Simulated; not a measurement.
# YSn3 (Pm-3m): coupling and resistivity by level of theory

Wanted: the spread of λ and resistivity of YSn3 (Pm-3m) over levels of theory.

Program: an electronic-structure code. Level of theory: DFT PBEsol, scalar-relativistic, plane waves, PAW, in the first sound run; inputs show where later runs differ. Results are calculated unless marked as measured.

### Step 1. Starting point

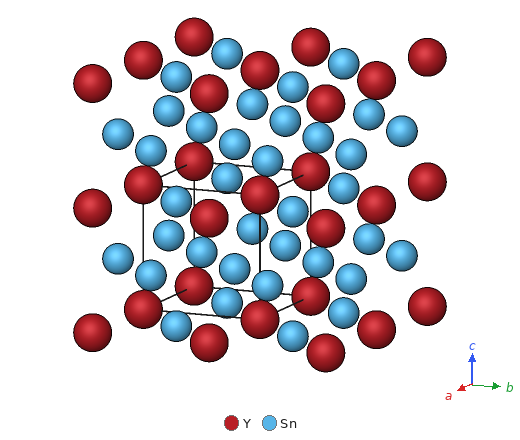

Start, viewed slightly off an axis; yttrium red, tin blue. 2×2×2 cells are drawn. Some periodic images of atoms are drawn too.

### Step 2. Relaxing cell and atoms

The structure is brought to rest under this functional.

The input, input.yaml:

```yaml
crystal:
  lattice:
    - [4.666, 0.0, 0.0]
    - [0.0, 4.666, 0.0]
    - [0.0, 0.0, 4.666]
  atoms:
    - { symbol: "Y", position: [0.0, 0.0, 0.0] }
    - { symbol: Sn, position: [0.0, 0.5, 0.5] }
    - { symbol: Sn, position: [0.5, 0.0, 0.5] }
    - { symbol: Sn, position: [0.5, 0.5, 0.0] }
kpoints:
  mp_grid: { grid: [6, 6, 6] }
hamiltonian:
  xc: pbesol
scf:
  occupations: { method: gaussian, width: 0.1 }
output:
  forces: true
  stress: true
  eigenvalues: true
relax:
  adjacent_minimum: "off"
  f_tol: 0.005
  max_steps: 80
  cell: { stress_tol: 0.05 }
```

Started as:

```console
> dft run input.yaml --threads 8 --pin off --max-ram 16384MiB --backend cpu --events-out ev --progress --plain --runs-dir out
```

Numbers of over 12 decimals in the logs are rounded to 6 here.

What it wrote:

```text
[the first part of the log is left out]
  E_aug_tail   = 0.000002  (compensation charges beyond the density's cutoff)
  E_ewald      = -5009.403915
  E_core_change = 1.003292  (= ΣΔE_core)
  E_smearing   = -0.011346  (= −TS)
  E_closure    = 0.000000  (closes the sum)
  Σ components = -21646.417602   (vs F -21646.417602, Δ=0.00e0)
--- Forces (eV/Å), atoms counted from 1 ---
  atom   1  Y      0.00000000     0.00000000     0.00000000
  atom   2  Sn    -0.00000000    -0.00000000    -0.00000000
  atom   3  Sn    -0.00000000     0.00000000     0.00000000
  atom   4  Sn    -0.00000000     0.00000000    -0.00000000
  max |Σ_I F_I| component: 3.00e-29 eV/Å
--- Stress (GPa, compression-positive) ---
       -0.009010      -0.000000      -0.000000
       -0.000000      -0.009010       0.000000
       -0.000000       0.000000      -0.009010
  P = ⅓ Tr σ = -0.0090 GPa (-0.090 kbar)
--- Band table (eV; the first three rows and the last of 20) ---
  k-point 0: bands = ["-30.7550", "-10.8011", "-10.8011", "-10.8011", "-9.2153", "-9.2153", "-9.2153", "-9.2149", "-9.0757", "-9.0757", "-9.0265", "-9.0265", "-9.0254", "-9.0254", "-9.0254", "-8.9188", "-8.9188", "-8.9188", "-8.9003", "1.2959", "7.0706", "7.0706", "9.1870", "9.1870", "9.1870", "13.6188", "13.6188", "13.6188", "13.6475", "14.2462", "14.2462", "14.2462"]
  k-point 1: bands = ["-30.7548", "-10.8139", "-10.8059", "-10.8059", "-9.2127", "-9.2003", "-9.1957", "-9.1957", "-9.0728", "-9.0651", "-9.0351", "-9.0279", "-9.0261", "-9.0195", "-9.0195", "-8.9389", "-8.9389", "-8.9188", "-8.9096", "1.5033", "6.0960", "7.2139", "9.2657", "9.2657", "9.9827", "12.3861", "12.7893", "12.7893", "13.6518", "14.1951", "14.6502", "15.3833"]
  k-point 2: bands = ["-30.7544", "-10.8390", "-10.8155", "-10.8155", "-9.2074", "-9.1642", "-9.1424", "-9.1424", "-9.0689", "-9.0575", "-9.0393", "-9.0331", "-9.0243", "-9.0108", "-9.0108", "-8.9901", "-8.9901", "-8.9337", "-8.9188", "2.0984", "4.6219", "7.5877", "9.4264", "9.4264", "10.9035", "11.2100", "12.1766", "12.1766", "13.7215", "14.2506", "14.6732", "15.3074"]
  k-point 19: bands = ["-30.7530", "-10.8232", "-10.8232", "-10.8232", "-9.1526", "-9.1526", "-9.1526", "-9.1117", "-9.1117", "-9.1117", "-9.1110", "-9.0412", "-9.0412", "-9.0412", "-8.9988", "-8.9988", "-8.9181", "-8.9181", "-8.9181", "5.0298", "5.0298", "5.0298", "7.1564", "8.5898", "8.5898", "8.5898", "13.0664", "14.7511", "14.7511", "15.6092", "15.6092", "15.6092"]
--- Relaxed structure (3 steps of the walk, 3 accepted, 1 SCFs on fresh bases) ---
  F+E_penalty+E_count = -21646.41760169 eV   max|allowed force component| = 2.616e-29 eV/Å   (the final SCF, on the basis selected at the relaxed cell)
  cell:  # Å, volume = 100.5091 Å³
    - [4.649453, 0, 0]
    - [0.0, 4.649453, 0]
    - [0, 0, 4.649453]
  atoms:
    - { symbol: Y, position: [0, 0, 0] }
    - { symbol: Sn, position: [0, 0.5, 0.5] }
    - { symbol: Sn, position: [0.5, 0, 0.5] }
    - { symbol: Sn, position: [0.5, 0.5, 0] }
```

Run time: 2.2 s. Hardware: 8 threads of Arm Neoverse V2, shared host; peak memory 0.52 GiB.

The steps of the relaxation:

```tsv
step	energy less that of the first step (eV)	largest force component (eV/Å)	pressure (GPa)	volume (Å³)
1	0.0000	0.0000	-0.67	101.59
2	-0.0019	0.0000	0.40	99.88
3	-0.0025	0.0000	-0.01	100.51
4	-0.0023	0.0000	-0.01	100.51
```

The log counts 1 steps on a newly chosen plane-wave basis, not all of them marked here; energy and pressure can jump at such steps.

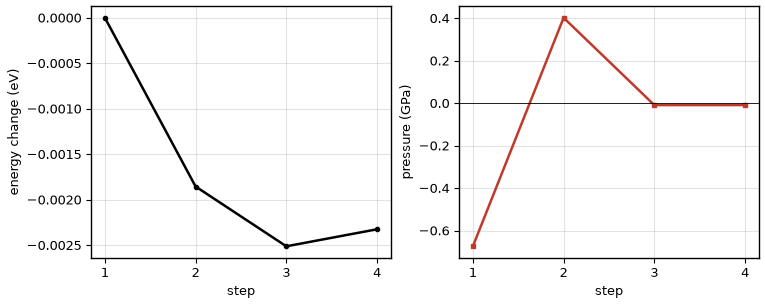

Energy and pressure along the relaxation.

```tsv
conventional cell, symmetrised	before	after	change
a (Å)	4.666	4.649	-0.4 %
b (Å)	4.666	4.649	-0.4 %
c (Å)	4.666	4.649	-0.4 %
volume (Å³/atom)	25.40	25.13	-1.1 %
```

The relaxed structure:

```xyz
4
Lattice="4.6495 0.0000 0.0000 0.0000 4.6495 0.0000 0.0000 0.0000 4.6495" Properties=species:S:1:pos:R:3 pbc="T T T"
Y     0.0000    0.0000    0.0000
Sn    0.0000    2.3247    2.3247
Sn    2.3247    0.0000    2.3247
Sn    2.3247    2.3247    0.0000
```

Numbers from this step:

```yaml
pressure: -0.009010 GPa
volume_per_atom: 25.13 Å³
metallic_on_mesh: yes
gap_on_the_k_mesh: 0 eV
```

The largest force is now zero by symmetry and the largest stress component 0.0090 GPa.

### Step 3. Tight relaxation (LDA, PAW)

The cell is relaxed at this level, with tight thresholds.

This step: DFT LDA, scalar-relativistic, plane waves, PAW.

The input, input.yaml:

```yaml
crystal:
  lattice:
    - [4.6494530484, 0.0, 0.0]
    - [0.0, 4.6494530484, 0.0]
    - [0.0, 0.0, 4.6494530484]
  atoms:
    - { symbol: "Y", position: [0.0, 0.0, 0.0] }
    - { symbol: Sn, position: [0.0, 0.5, 0.5] }
    - { symbol: Sn, position: [0.5, 0.0, 0.5] }
    - { symbol: Sn, position: [0.5, 0.5, 0.0] }
kpoints:
  mp_grid: { grid: [6, 6, 6] }
hamiltonian:
  xc: lda
scf:
  occupations: { method: methfessel_paxton, width: 0.2 }
output:
  forces: true
  stress: true
  eigenvalues: true
relax:
  adjacent_minimum: "off"
  f_tol: 0.001
  max_steps: 60
  cell: { stress_tol: 0.01 }
```

What it wrote:

```text
[the first part of the log is left out]
  E_aug_tail   = -0.000001  (compensation charges beyond the density's cutoff)
  E_ewald      = -5057.561253
  E_core_change = 1.604281  (= ΣΔE_core)
  E_smearing   = -0.001564  (= −TS)
  E_closure    = 0.000000  (closes the sum)
  Σ components = -21386.193601   (vs F -21386.193601, Δ=0.00e0)
[...]
--- Stress (GPa, compression-positive) ---
       -0.002774      -0.000000       0.000000
       -0.000000      -0.002774      -0.000000
        0.000000      -0.000000      -0.002774
  P = ⅓ Tr σ = -0.0028 GPa (-0.028 kbar)
--- Band table (eV; the first three rows and the last of 20) ---
[...]
--- Relaxed structure (4 steps of the walk, 4 accepted, 1 SCFs on fresh bases) ---
[...]
cell:  # Å, volume = 97.6653 Å³
    - [4.605182, 0, 0]
    - [0, 4.605182, 0]
    - [0, 0, 4.605182]
  atoms:
    - { symbol: Y, position: [0, 0, 0] }
    - { symbol: Sn, position: [0, 0.5, 0.5] }
    - { symbol: Sn, position: [0.5, 0, 0.5] }
    - { symbol: Sn, position: [0.5, 0.5, 0] }
```

Wall time 2.7 s (8 threads); peak memory 0.51 GiB.

Step by step:

```tsv
step	energy less that of the first step (eV)	largest force component (eV/Å)	pressure (GPa)	volume (Å³)
1	0.0000	0.0000	-1.85	100.51
2	-0.0108	0.0000	1.28	95.93
3	-0.0173	0.0000	-0.07	97.76
4	-0.0173	0.0000	0.00	97.67
5	-0.0169	0.0000	0.00	97.67
```

The log counts 1 steps on a newly chosen plane-wave basis, not all of them marked here; energy and pressure can jump at such steps.

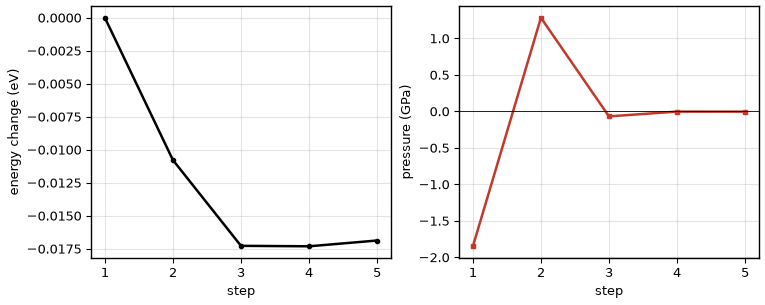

Energy and pressure along the relaxation.

```tsv
conventional cell, symmetrised	before	after	change
a (Å)	4.649	4.605	-1.0 %
b (Å)	4.649	4.605	-1.0 %
c (Å)	4.649	4.605	-1.0 %
volume (Å³/atom)	25.13	24.42	-2.8 %
```

The relaxed structure:

```cif
data_structure
_symmetry_space_group_name_H-M 'P 1'
_symmetry_Int_Tables_number 1
_cell_length_a 4.6052
_cell_length_b 4.6052
_cell_length_c 4.6052
_cell_angle_alpha 90.000
_cell_angle_beta 90.000
_cell_angle_gamma 90.000
_cell_volume 97.67
loop_
_atom_site_label
_atom_site_type_symbol
_atom_site_fract_x
_atom_site_fract_y
_atom_site_fract_z
_atom_site_occupancy
Y1 Y 0.00000 0.00000 0.00000 1
Sn2 Sn 0.00000 0.50000 0.50000 1
Sn3 Sn 0.50000 0.00000 0.50000 1
Sn4 Sn 0.50000 0.50000 0.00000 1
```

This step gave:

```
pressure        : -0.002774 GPa
volume per atom : 24.42 Å³
```

The largest force is now zero by symmetry and the largest stress component 0.0028 GPa, small enough for phonons.

(Continued in part 2 of 5.)

[Logs are printed without paths, hosts, clocks, repeated set-up lines and the standing remarks that a program may print on its own settings, such as how far it seeks lower states.]

[Hosts, paths, dates, database ids (printed as entryN), source tags and the programs' standing remarks are cut or masked in the printed files.]
